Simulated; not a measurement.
# Density of states of 1H-MoTe₂ bilayer

1H-MoTe₂ bilayer; a = 3.501 Å in the plane. Calculated with the PBE functional (a plane-wave cutoff of 420 eV and 12 × 12 × 1 k-points). The curves are smoothed (Gaussian, σ = 0.11 eV). Zero is the top of the valence band.

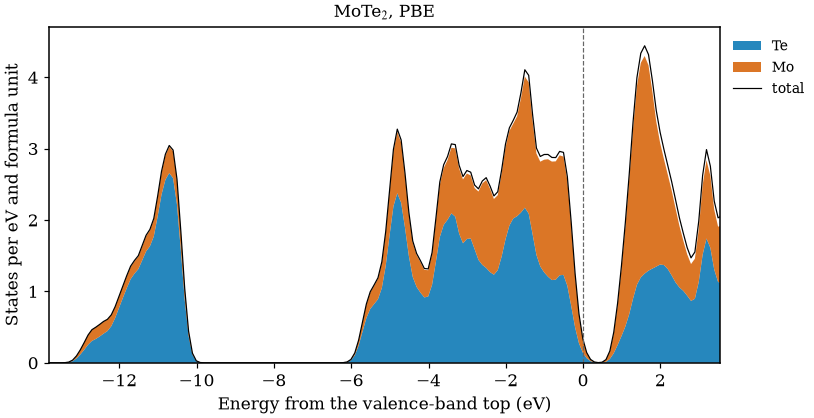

At the top of the valence band, within 1 eV of its edge, the states are a mix of Mo 4d (56 %) and Te 5p (40 %). A gap of 0.9 eV follows; the lowest empty states (up to 1.5 eV above the edge) are mainly Mo 4d (61 %) with Te 5p (31 %). The tallest filled peak in the plot stands near −1.5 eV and is a mix of Te 5p (53 %) and Mo 4d (42 %). Two groups of filled states stand apart in the plot, 4.1 eV from each other: 14 electrons per formula unit between −6.0 and 0.0 eV (Te 5p leads) and 4 electrons per formula unit between −13.2 and −10.1 eV (Te 5s leads).

PBE as a rule gives too small a gap. Spin–orbit coupling is left out; with Te it would split and shift some states.

Cost of the run (SCF, states at listed k-points, fields at the nuclei and DOS, PBE, Te2Mo, 6 atoms, k-mesh 12×12×1, cutoff 420 eV): 14 s of wall time on 4 threads of Arm Neoverse V1, shared host.
